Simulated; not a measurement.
# TlCl: from ε₂ to the dielectric constant ε∞

TlCl, cubic, space group Pm3̄m (No. 221), with a = 3.834 Å. The run used PBE, from independent transitions between the bands, on a mesh of 6 × 6 × 6 k-points, with Gaussian lines of 0.25 eV full width.

All transitions between bands add to the electrons' share of the dielectric constant, ε∞, each weighted by the inverse of its energy.

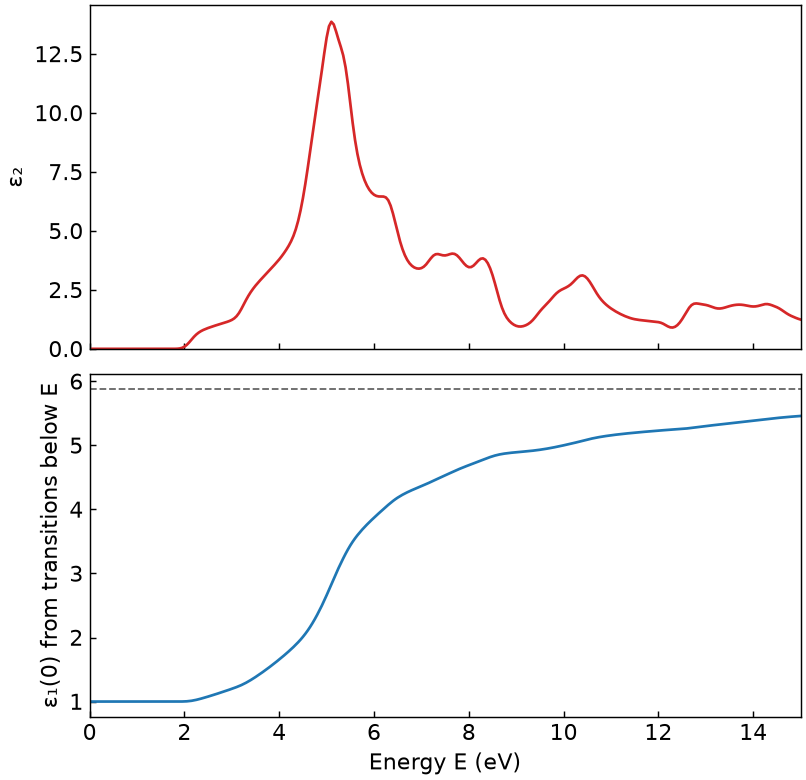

The lower curve adds up the transitions by ε₁(0) = 1 + (2/π) ∫ ε₂(E)/E dE, from zero to the energy on the axis. The dashed line marks where the run's own curve of ε₁ starts, 5.87. Half of what exceeds 1 is reached at 5.5 eV; transitions above 8 eV add 1.18. The integral ends at 5.46; the missing 0.42 belongs to transitions beyond the plot. Weighted with E instead of 1/E, the same integral counts electrons: up to 15 eV it comes to 8.0 electrons for each TlCl.

Local fields, left out here, as a rule lower ε∞. The attraction between electron and hole is left out; it would move strength to lower energies. Two errors of the gap work against each other: PBE as a rule makes it too small, and leaving out spin–orbit coupling, which is sizeable for Tl, as a rule makes it too large.

Unless a measurement is named, the values are calculated.

Cost of the run (SCF and optical response, PBE, TlCl, 2 atoms, k-mesh 6×6×6, cutoff 420 eV, dense mesh 6×6×6): 2.9 s of wall time on 4 threads of Arm Neoverse V2, shared host.
